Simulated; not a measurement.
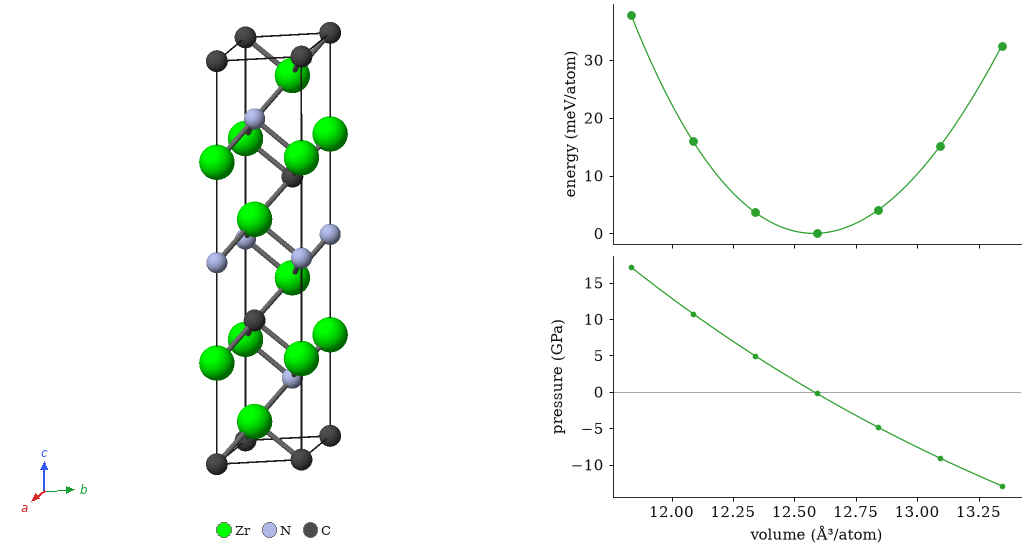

The figure shows the energy and pressure against volume for Zr₂CN, space group R-3m (No. 166). The conventional cell is drawn beside the plot.

Cell as given: a = 5.699 Å, b = 5.699 Å, c = 5.699 Å, α = 33.56°, β = 33.56°, γ = 33.56°; 4 atoms.

Computed with an electronic-structure code: all-electron LAPW DFT, no spin polarisation; energies at scaled volumes of the given cell, shape and fractions fixed, counted from the fit's minimum, third-order Birch-Murnaghan fit. Level: r2SCAN.

- k mesh: 9×9×9
- occupations: Fermi–Dirac
- smearing width: 0.05 eV
- potentials: all electron LAPW, scalar relativistic
- program settings: basis error eV/atom 0.002

> What equilibrium volume and bulk modulus follow from the curve?

A third-order Birch–Murnaghan fit gives V0 = 12.58 Å³/atom, B0 = 247 GPa and B′ = 4.1.

> What does the pressure do across the range?

It falls from 17.14 GPa at volume 11.84 Å³/atom to −12.93 GPa at 13.35 Å³/atom, and changes sign near 12.58 Å³/atom.

Limits of the calculation: shape and atomic fractions are frozen while scaling, which makes layered, chain and framework solids too stiff.

Cost: the r2SCAN equation of state behind this (4 atoms in its input) needed 4.1 min (wall time) on 2 threads of Arm Neoverse V1. The host was shared, so the time is rough. The program was a development build.
